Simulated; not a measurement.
# BePd: phonon dispersion

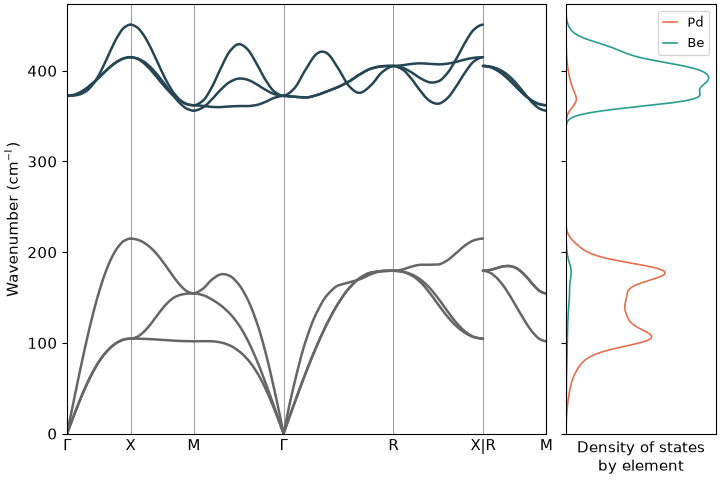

BePd (space group Pm3̄m, No. 221), a = 2.812 Å. Frequencies computed with r²SCAN from force constants that density-functional perturbation theory gave on 4 × 4 × 4 wavevectors (a plane-wave cutoff of 500 eV and 16 × 16 × 16 k-points), at the computed lattice constants. Acoustic and optical branches have colours of their own. The density of states beside it is slightly smoothed.

With two atoms in the primitive cell there are six branches, three of them acoustic. On the lines shown the spectrum ends at 451 cm⁻¹, at X. Between 215 and 356 cm⁻¹ there are no modes; this gap parts the acoustic from the optical branches. Under the gap Pd carries about 95 % of the kinetic energy, over it Be carries about 95 %. Half of the modes lie below 215 cm⁻¹, and the density of states is highest near 392 cm⁻¹. The slopes of the acoustic branches next to Γ give speeds of sound towards X of 3.2 km/s for the two transverse waves and 5.8 km/s for the longitudinal one. Along Γ–X, for example, the two lowest branches coincide: they are the transverse acoustic pair, which reaches 105 cm⁻¹ at X. At 300 K the thermal energy kT corresponds to 209 cm⁻¹; the harmonic heat capacity then reaches 86 % of the classical 3R per mole of atoms.

| point | frequencies (cm⁻¹) |
| --- | --- |
| Γ | 0.0 (3×), 372 (3×) |
| X | 105 (2×), 215, 415 (2×), 451 |
| M | 102, 154 (2×), 356, 362 (2×) |
| R | 180 (3×), 405 (3×) |

The run (DFPT phonons, r2SCAN, BePd, 2 atoms, k-mesh 16×16×16, cutoff 500 eV, q-mesh 4×4×4) took 22 min on 4 threads of Arm Neoverse V2, shared host.
